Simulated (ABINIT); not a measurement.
# A GW run on VBiO4 (Clinobisvanite) in ABINIT, with inputs changed

What do changed inputs do to GW on VBiO4 (Clinobisvanite)?

Calculated with ABINIT 10.8.3; LDA and many-body steps on it, plane waves.

## (1) Set-up

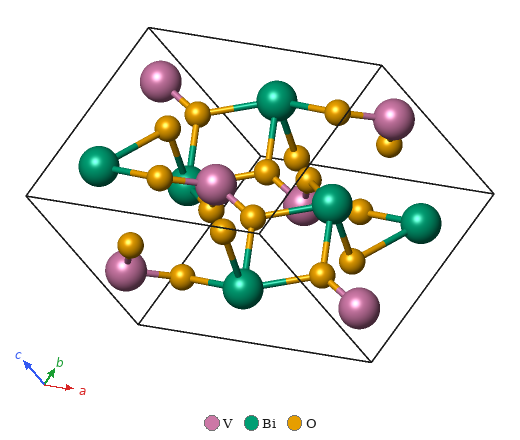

Start, viewed from a free direction; vanadium pink, bismuth teal, oxygen orange. This picture shows the conventional cell, with its axes. Some periodic images of atoms are drawn too.

The cell and positions come from the Crystallography Open Database and are kept as given unless a step says otherwise. Spin-orbit coupling is left out unless a step names it.

## (2) Screening, 2×2×2 mesh, 112 bands, screening to 87.1 eV

This step: ABINIT 10.8.3; RPA screening on LDA, plane waves, norm-conserving pseudopotentials.

The RPA dielectric matrix is built and inverted for each q.

run.abi reads:

```
acell 3*1.0 Angstrom
rprim 
  3.623583094700 -5.848600000000 -0.000000000000
  3.623583094700 5.848600000000 0.000000000000
  -3.550011012700 0.000000000000 3.647394391800
ntypat 3
znucl 23 83 8
natom 12
typat 1 1 2 2 3 3 3 3 3 3 3 3
xred 
  0.870000000000 0.130000000000 0.750000000000
  0.130000000000 0.870000000000 0.250000000000
  0.366500000000 0.633500000000 0.750000000000
  0.633500000000 0.366500000000 0.250000000000
  0.938300000000 0.354700000000 0.638800000000
  0.645300000000 0.061700000000 0.861200000000
  0.061700000000 0.645300000000 0.361200000000
  0.354700000000 0.938300000000 0.138800000000
  0.811300000000 0.709900000000 0.879600000000
  0.290100000000 0.188700000000 0.620400000000
  0.188700000000 0.290100000000 0.120400000000
  0.709900000000 0.811300000000 0.379600000000
pp_dirpath "pseudos"
pseudos "V.upf, Bi.upf, O.upf"
ecut 42
ngkpt 2 2 2
nshiftk 1
shiftk 0 0 0
kptopt 1
chksymbreak 0
istwfk *1
occopt 1
irdwfk 1
optdriver 3
nband 112
ecuteps 3.2
inclvkb 2
awtr 1
symchi 1
indata_prefix "in"
outdata_prefix "out"
tmpdata_prefix "tmp"
```

The run is started by

```bash
> OMP_NUM_THREADS=1 mpirun -n 8 abinit run.abi > log
```

The program printed:

```text
.Version 10.8.3 of ABINIT. v10.8.2 released Aug 2026.

 Symmetries : space group C2/c (# 15); Bravais mC (1-face-center monocl.)
[... echo of the input left out ...]
== DATASET  1 ==================================================================
-   mpi_nproc: 8, omp_nthreads: 1 (-1 if OMP is not activated)

--- !DatasetInfo
iteration_state: {dtset: 1, }
dimensions: {natom: 12, nkpt: 6, mband: 112, nsppol: 1, nspinor: 1, nspden: 1, mpw: 13580, }
cutoff_energies: {ecut:  42.0, pawecutdg:  -1.0, }
electrons: {nelect:   1.20000000E+02, charge:   0.00000000E+00, occopt:   1.00000000E+00, tsmear:   1.00000000E-02, }

 SCREENING: Calculation of the susceptibility and dielectric matrices

 Based on a program developped by R.W. Godby, V. Olevano, G. Onida, and L. Reining.
 Incorporated in ABINIT by V. Olevano, G.-M. Rignanese, and M. Torrent.
.Using double precision arithmetic ; gwpc =  8

[... cell and pseudopotentials left out ...]
--------------------------------------------------------------------------------

 ==== K-mesh for the wavefunctions ====
 Number of points in the irreducible wedge :     6
[... list of points left out ...]
 Together with  4 symmetry operations and time-reversal symmetry
 yields     8 points in the full Brillouin Zone.

 ==== Q-mesh for the screening function ====
 Number of points in the irreducible wedge :     6
[... list of points left out ...]
 Together with  4 symmetry operations and time-reversal symmetry
 yields     8 points in the full Brillouin Zone.

 setmesh: FFT mesh size selected  =    40x   40x   30
          total number of points  =        48000

 vcoul_init : cutoff-mode = AUXILIARY_FUNCTION
 q-points for optical limit:   1
     1)      0.000010    0.000020    0.000030

- screening: taking advantage of time-reversal symmetry
- Maximum band index for partially occupied states nbvw = 60
- Remaining bands to be divided among processors   nbcw = 52
- Number of bands treated by each node ~6

 Number of electrons calculated from density =  120.0000; Expected =  120.0000
 average of density, n =  0.115022
 r_s =    1.2756
 omega_plasma =   32.7150 [eV]

 calculating chi0 at frequencies [eV] :
  1    0.000000E+00    0.000000E+00
  2    0.000000E+00    3.271497E+01

--------------------------------------------------------------------------------
  q-point number  1        q = ( 0.000000, 0.000000, 0.000000) [r.l.u.]
--------------------------------------------------------------------------------
[... chi0 elements left out ...]
 For q-point:  0.000010 0.000020 0.000030
  dielectric constant =   7.6613
  dielectric constant without local fields =   8.7670

  Average fulfillment of the sum rule on Im[epsilon] for q-point    1 :     25.25  [%]
[... wings left out ...]
  q-point number  2        q = ( 0.500000, 0.000000, 0.000000) [r.l.u.]
--------------------------------------------------------------------------------
[... chi0 elements left out ...]
  Average fulfillment of the sum rule on Im[epsilon] for q-point    2 :     30.87  [%]

 [... 4 further q-points ...]
```

Wall time 66 s (8 MPI ranks of Arm Neoverse V1, shared host); peak memory 4.9 GiB; 8.8 min of CPU time.

Numbers from this step:

| Property | Result |
| --- | --- |
| ε∞ with local fields, on this mesh, along the program's q direction | 7.661 |
| the same without local fields | 8.767 |
| plasma frequency | 32.72 eV |
| plane waves in the screening matrix | 293 |

Local fields lower ε∞ by 13 %. On a Γ-centred mesh this coarse the value itself is usually too large, while a short band sum pulls it down.

## (3) Base

The self-energy is evaluated for the states that the input lists, and the levels follow from it, in one-shot runs by the linearised quasiparticle equation.

This step: G0W0 on LDA, plane waves, norm-conserving pseudopotentials.

Edit run.abi of step 2 so:

```diff
@@ -33,8 +33,19 @@
 irdwfk 1
-optdriver 3
+optdriver 4
 nband 112
+gwcalctyp 0
+ecutsigx 42
+symsigma 1
+nkptgw 3
+kptgw 
+  0.5000000000 0.0000000000 0.0000000000
+  0.5000000000 0.0000000000 0.5000000000
+  0.0000000000 0.0000000000 0.0000000000
+bdgw 
+  59 62
+  59 62
+  59 62
 ecuteps 3.2
-inclvkb 2
-awtr 1
-symchi 1
+irdscr 1
+ppmodel 1
 indata_prefix "in"
```

The program printed:

```text
.Version 10.8.3 of ABINIT. v10.8.2 released Aug 2026.

 Symmetries : space group C2/c (# 15); Bravais mC (1-face-center monocl.)
[... echo of the input left out ...]
== DATASET  1 ==================================================================
-   mpi_nproc: 8, omp_nthreads: 1 (-1 if OMP is not activated)

--- !DatasetInfo
iteration_state: {dtset: 1, }
dimensions: {natom: 12, nkpt: 6, mband: 112, nsppol: 1, nspinor: 1, nspden: 1, mpw: 13580, }
cutoff_energies: {ecut:  42.0, pawecutdg:  -1.0, }
electrons: {nelect:   1.20000000E+02, charge:   0.00000000E+00, occopt:   1.00000000E+00, tsmear:   1.00000000E-02, }

 SIGMA: Calculation of the GW corrections

 Based on a program developped by R.W. Godby, V. Olevano, G. Onida, and L. Reining.
 Incorporated in ABINIT by V. Olevano, G.-M. Rignanese, and M. Torrent.
.Using double precision arithmetic ; gwpc =  8

[... cell and pseudopotentials left out ...]
--------------------------------------------------------------------------------

 ==== K-mesh for the wavefunctions ====
 Number of points in the irreducible wedge :     6
[... list of points left out ...]
 Together with  4 symmetry operations and time-reversal symmetry
 yields     8 points in the full Brillouin Zone.

 ==== Q-mesh for screening function ====
 Number of points in the irreducible wedge :     6
[... list of points left out ...]
 Together with  4 symmetry operations and time-reversal symmetry
 yields     8 points in the full Brillouin Zone.

 vcoul_init : cutoff-mode = AUXILIARY_FUNCTION
 q-points for optical limit:   1
     1)      0.000010    0.000020    0.000030
 setmesh: FFT mesh size selected  =    60x   60x   48
          total number of points  =       172800

 Number of electrons calculated from density =  120.0000; Expected =  120.0000
 average of density, n =  0.115022
 r_s =    1.2756
 omega_plasma =   32.7150 [eV]

 === KS Band Gaps ===
  >>>> For spin  1
   Minimum direct gap =   2.3811 [eV], located at k-point      :   0.5000  0.0000  0.0000
   Fundamental gap    =   2.3359 [eV], Top of valence bands at :   0.5000  0.0000  0.0000
                                       Bottom of conduction at :   0.5000  0.0000  0.5000
 SIGMA fundamental parameters:
 PLASMON POLE MODEL  1
 number of plane-waves for SigmaX                13521
 number of plane-waves for SigmaC and W            293
 number of plane-waves for wavefunctions         13521
 number of bands                                   112
 number of independent spin polarizations            1
 number of spinorial components                      1
 number of k-points in IBZ                           6
 number of q-points in IBZ                           6
 number of symmetry operations                       4
 number of k-points in BZ                            8
 number of q-points in BZ                            8
 number of frequencies for dSigma/dE                 9
 frequency step for dSigma/dE [eV]                0.25
 number of omega for Sigma on real axis              0
 max omega for Sigma on real axis  [eV]           0.00
 zcut for avoiding poles [eV]                     0.10

 EPSILON^-1 parameters (SCR file):
 dimension of the eps^-1 matrix on file            293
 dimension of the eps^-1 matrix used               293
 number of plane-waves for wavefunctions         13521
 number of bands                                   112
 number of q-points in IBZ                           6
 number of frequencies                               2
 number of real frequencies                          1
 number of imag frequencies                          1

 matrix elements of self-energy operator (all in [eV])

 Perturbative Calculation

--- !SelfEnergy_ee
iteration_state: {dtset: 1, }
kpoint     : [   0.500,    0.000,    0.000, ]
spin       : 1
KS_gap     :    2.381
QP_gap     :    3.797
Delta_QP_KS:    1.416
data: !SigmaeeData |
     Band     E0 <VxcDFT>   SigX SigC(E0)      Z dSigC/dE  Sig(E)    E-E0       E
       59   4.997 -19.928 -23.460   4.501   0.765  -0.307 -19.186   0.742   5.739
       60   5.372 -19.694 -22.710   4.112   0.774  -0.291 -18.845   0.849   6.222
       61   7.753 -20.670 -13.778  -3.956   0.772  -0.296 -18.405   2.265  10.019
       62   8.176 -21.040 -14.121  -3.950   0.766  -0.305 -18.765   2.274  10.451

--- !SelfEnergy_ee
iteration_state: {dtset: 1, }
kpoint     : [   0.500,    0.000,    0.500, ]
spin       : 1
KS_gap     :    2.462
QP_gap     :    3.878
Delta_QP_KS:    1.416
data: !SigmaeeData |
     Band     E0 <VxcDFT>   SigX SigC(E0)      Z dSigC/dE  Sig(E)    E-E0       E
       59   4.988 -19.874 -23.741   4.788   0.762  -0.313 -19.173   0.702   5.690
       60   5.246 -19.530 -22.308   3.896   0.778  -0.286 -18.661   0.869   6.115
[...]
--- !SelfEnergy_ee
iteration_state: {dtset: 1, }
kpoint     : [   0.000,    0.000,    0.000, ]
spin       : 1
KS_gap     :    2.965
QP_gap     :    4.558
Delta_QP_KS:    1.593
data: !SigmaeeData |
     Band     E0 <VxcDFT>   SigX SigC(E0)      Z dSigC/dE  Sig(E)    E-E0       E
[...]
60   5.001 -20.090 -24.024   4.869   0.764  -0.310 -19.376   0.714   5.715
       61   7.966 -20.895 -14.084  -3.822   0.772  -0.296 -18.588   2.307  10.273
       62   8.407 -21.597 -14.660  -3.921   0.766  -0.306 -19.287   2.310  10.716

== END DATASET(S) ==============================================================
================================================================================

 -outvars: echo values of variables after computation  --------
           etotal      0.0000000000E+00
            nband         112
             nkpt           6
          spgroup          15
 [... the other variables as echoed above ...]

 Calculation completed.
```

Elapsed: 13 s, on 8 MPI ranks; peak memory 3.3 GiB.

This step gave:

| Quantity | Value |
| --- | --- |
| G0W0 gap on the points computed | 3.771 eV |
| starting gap on the mesh | 2.336 eV |
| k of the valence top | 0.5, 0, 0 |
| k of the conduction bottom | 0.5, 0, 0.5 |
| Z at the valence top | 0.774 |
| Z at the conduction bottom | 0.771 |
| least direct G0W0 gap on the computed points | 3.797 eV |

The gap on the mesh goes from 2.34 eV to 3.77 eV, a correction of +1.44 eV.

## (4) Exchange cutoff

Edit run.abi of step 3 so:

```diff
@@ -36,3 +36,3 @@
 gwcalctyp 0
-ecutsigx 42
+ecutsigx 84
 symsigma 1
```

The program printed:

```text
.Version 10.8.3 of ABINIT. v10.8.2 released Aug 2026.

 Symmetries : space group C2/c (# 15); Bravais mC (1-face-center monocl.)
[... echo of the input left out ...]
== DATASET  1 ==================================================================
-   mpi_nproc: 8, omp_nthreads: 1 (-1 if OMP is not activated)

--- !DatasetInfo
iteration_state: {dtset: 1, }
dimensions: {natom: 12, nkpt: 6, mband: 112, nsppol: 1, nspinor: 1, nspden: 1, mpw: 13580, }
cutoff_energies: {ecut:  42.0, pawecutdg:  -1.0, }
electrons: {nelect:   1.20000000E+02, charge:   0.00000000E+00, occopt:   1.00000000E+00, tsmear:   1.00000000E-02, }

 SIGMA: Calculation of the GW corrections

 Based on a program developped by R.W. Godby, V. Olevano, G. Onida, and L. Reining.
 Incorporated in ABINIT by V. Olevano, G.-M. Rignanese, and M. Torrent.
.Using double precision arithmetic ; gwpc =  8

[... cell and pseudopotentials left out ...]
--------------------------------------------------------------------------------

 ==== K-mesh for the wavefunctions ====
 Number of points in the irreducible wedge :     6
[... list of points left out ...]
 Together with  4 symmetry operations and time-reversal symmetry
 yields     8 points in the full Brillouin Zone.

 ==== Q-mesh for screening function ====
 Number of points in the irreducible wedge :     6
[... list of points left out ...]
 Together with  4 symmetry operations and time-reversal symmetry
 yields     8 points in the full Brillouin Zone.

 vcoul_init : cutoff-mode = AUXILIARY_FUNCTION
 q-points for optical limit:   1
     1)      0.000010    0.000020    0.000030
 setmesh: FFT mesh size selected  =    64x   64x   50
          total number of points  =       204800

 Number of electrons calculated from density =  120.0000; Expected =  120.0000
[...]
number of plane-waves for wavefunctions         13521
 number of bands                                   112
 number of q-points in IBZ                           6
 number of frequencies                               2
 number of real frequencies                          1
 number of imag frequencies                          1

 matrix elements of self-energy operator (all in [eV])

 Perturbative Calculation

--- !SelfEnergy_ee
iteration_state: {dtset: 1, }
kpoint     : [   0.500,    0.000,    0.000, ]
spin       : 1
KS_gap     :    2.381
QP_gap     :    3.795
Delta_QP_KS:    1.414
data: !SigmaeeData |
     Band     E0 <VxcDFT>   SigX SigC(E0)      Z dSigC/dE  Sig(E)    E-E0       E
       59   4.997 -19.928 -23.462   4.501   0.765  -0.307 -19.188   0.740   5.737
       60   5.372 -19.694 -22.712   4.112   0.774  -0.291 -18.846   0.848   6.220
       61   7.753 -20.670 -13.782  -3.956   0.772  -0.296 -18.408   2.262  10.015
[...]
--- !SelfEnergy_ee
iteration_state: {dtset: 1, }
kpoint     : [   0.500,    0.000,    0.500, ]
spin       : 1
KS_gap     :    2.462
QP_gap     :    3.877
Delta_QP_KS:    1.414
data: !SigmaeeData |
     Band     E0 <VxcDFT>   SigX SigC(E0)      Z dSigC/dE  Sig(E)    E-E0       E
[...]
--- !SelfEnergy_ee
iteration_state: {dtset: 1, }
kpoint     : [   0.000,    0.000,    0.000, ]
spin       : 1
KS_gap     :    2.965
QP_gap     :    4.556
Delta_QP_KS:    1.591
data: !SigmaeeData |
     Band     E0 <VxcDFT>   SigX SigC(E0)      Z dSigC/dE  Sig(E)    E-E0       E
[...]
61   7.966 -20.895 -14.089  -3.822   0.772  -0.296 -18.591   2.303  10.269
       62   8.407 -21.597 -14.665  -3.921   0.766  -0.306 -19.291   2.306  10.712

== END DATASET(S) ==============================================================
================================================================================

 -outvars: echo values of variables after computation  --------
           etotal      0.0000000000E+00
            nband         112
             nkpt           6
          spgroup          15
 [... the other variables as echoed above ...]

 Calculation completed.
```

It took 14 s on 8 MPI ranks; peak memory 3.4 GiB.

Numbers from this step:

| Property | Result |
| --- | --- |
| G0W0 gap on the points computed | 3.770 eV |
| starting gap on the mesh | 2.336 eV |
| k of the valence top | 0.5, 0, 0 |
| k of the conduction bottom | 0.5, 0, 0.5 |
| Z at the valence top | 0.774 |
| Z at the conduction bottom | 0.771 |
| least direct G0W0 gap on the computed points | 3.795 eV |

## (5) Fewer bands in the self-energy

Edit run.abi of step 4 so:

```diff
@@ -34,5 +34,5 @@
 optdriver 4
-nband 112
+nband 66
 gwcalctyp 0
-ecutsigx 84
+ecutsigx 42
 symsigma 1
```

The program printed:

```text
.Version 10.8.3 of ABINIT. v10.8.2 released Aug 2026.

 Symmetries : space group C2/c (# 15); Bravais mC (1-face-center monocl.)
[... echo of the input left out ...]
== DATASET  1 ==================================================================
-   mpi_nproc: 8, omp_nthreads: 1 (-1 if OMP is not activated)

--- !DatasetInfo
iteration_state: {dtset: 1, }
dimensions: {natom: 12, nkpt: 6, mband: 66, nsppol: 1, nspinor: 1, nspden: 1, mpw: 13580, }
cutoff_energies: {ecut:  42.0, pawecutdg:  -1.0, }
electrons: {nelect:   1.20000000E+02, charge:   0.00000000E+00, occopt:   1.00000000E+00, tsmear:   1.00000000E-02, }

 SIGMA: Calculation of the GW corrections

 Based on a program developped by R.W. Godby, V. Olevano, G. Onida, and L. Reining.
 Incorporated in ABINIT by V. Olevano, G.-M. Rignanese, and M. Torrent.
.Using double precision arithmetic ; gwpc =  8

[... cell and pseudopotentials left out ...]
--------------------------------------------------------------------------------

 ==== K-mesh for the wavefunctions ====
 Number of points in the irreducible wedge :     6
[... list of points left out ...]
 Together with  4 symmetry operations and time-reversal symmetry
 yields     8 points in the full Brillouin Zone.

 ==== Q-mesh for screening function ====
 Number of points in the irreducible wedge :     6
[... list of points left out ...]
 Together with  4 symmetry operations and time-reversal symmetry
 yields     8 points in the full Brillouin Zone.

 vcoul_init : cutoff-mode = AUXILIARY_FUNCTION
 q-points for optical limit:   1
     1)      0.000010    0.000020    0.000030
 setmesh: FFT mesh size selected  =    60x   60x   48
          total number of points  =       172800

 Number of electrons calculated from density =  120.0000; Expected =  120.0000
[...]
number of plane-waves for wavefunctions         13521
 number of bands                                   112
 number of q-points in IBZ                           6
 number of frequencies                               2
 number of real frequencies                          1
 number of imag frequencies                          1

 matrix elements of self-energy operator (all in [eV])

 Perturbative Calculation

--- !SelfEnergy_ee
iteration_state: {dtset: 1, }
kpoint     : [   0.500,    0.000,    0.000, ]
spin       : 1
KS_gap     :    2.381
QP_gap     :    3.601
Delta_QP_KS:    1.220
data: !SigmaeeData |
     Band     E0 <VxcDFT>   SigX SigC(E0)      Z dSigC/dE  Sig(E)    E-E0       E
       59   4.997 -19.928 -23.460   5.605   0.786  -0.273 -18.298   1.629   6.626
       60   5.372 -19.694 -22.710   5.293   0.798  -0.254 -17.878   1.816   7.189
       61   7.753 -20.670 -13.778  -3.051   0.790  -0.265 -17.634   3.036  10.790
[...]
--- !SelfEnergy_ee
iteration_state: {dtset: 1, }
kpoint     : [   0.500,    0.000,    0.500, ]
spin       : 1
KS_gap     :    2.462
QP_gap     :    3.631
Delta_QP_KS:    1.168
data: !SigmaeeData |
     Band     E0 <VxcDFT>   SigX SigC(E0)      Z dSigC/dE  Sig(E)    E-E0       E
[...]
--- !SelfEnergy_ee
iteration_state: {dtset: 1, }
kpoint     : [   0.000,    0.000,    0.000, ]
spin       : 1
KS_gap     :    2.965
QP_gap     :    4.493
Delta_QP_KS:    1.528
data: !SigmaeeData |
     Band     E0 <VxcDFT>   SigX SigC(E0)      Z dSigC/dE  Sig(E)    E-E0       E
[...]
61   7.966 -20.895 -14.084  -2.883   0.792  -0.263 -17.785   3.110  11.076
       62   8.407 -21.597 -14.660  -2.607   0.795  -0.259 -18.156   3.441  11.847

== END DATASET(S) ==============================================================
================================================================================

 -outvars: echo values of variables after computation  --------
           etotal      0.0000000000E+00
            nband          66
             nkpt           6
          spgroup          15
 [... the other variables as echoed above ...]

 Calculation completed.
```

It took 11 s on 8 MPI ranks; peak memory 3.2 GiB; 85 s of CPU time.

Numbers from this step:

```yaml
g0w0_gap_on_the_points_computed: 3.574 eV
starting_gap_on_the_mesh: 2.336 eV
k_of_the_valence_top: 0.5, 0, 0
k_of_the_conduction_bottom: 0.5, 0, 0.5
z_at_the_valence_top: 0.798
z_at_the_conduction_bottom: 0.79
least_direct_g0w0_gap_on_the_computed_points: 3.601 eV
```

[end of part 1 of 3]

[Paths, hosts, dates, memory and timing lines, banners, echoed tables and standing remarks are left out of the program output.]

[Logs are printed without paths, hosts, clocks, repeated set-up lines and the standing remarks that a program may print on its own settings, such as how far it seeks lower states.]

[Runs of the session that timed out or met a known fault of the program may be left out.]

[Hosts, paths, dates, database ids (printed as entryN), source tags and the programs' standing remarks are cut or masked in the printed files.]

[G0W0 gaps are taken among the corrected bands and points alone; a level outside them can change the order at an edge.]

[Where the unnamed code stands beside ABINIT at settings called matched, ABINIT's density can come from a denser mesh and the files from another edition; pairs whose starting gaps differed by over 0.03 eV were left out, so agreement reads better than it is.]
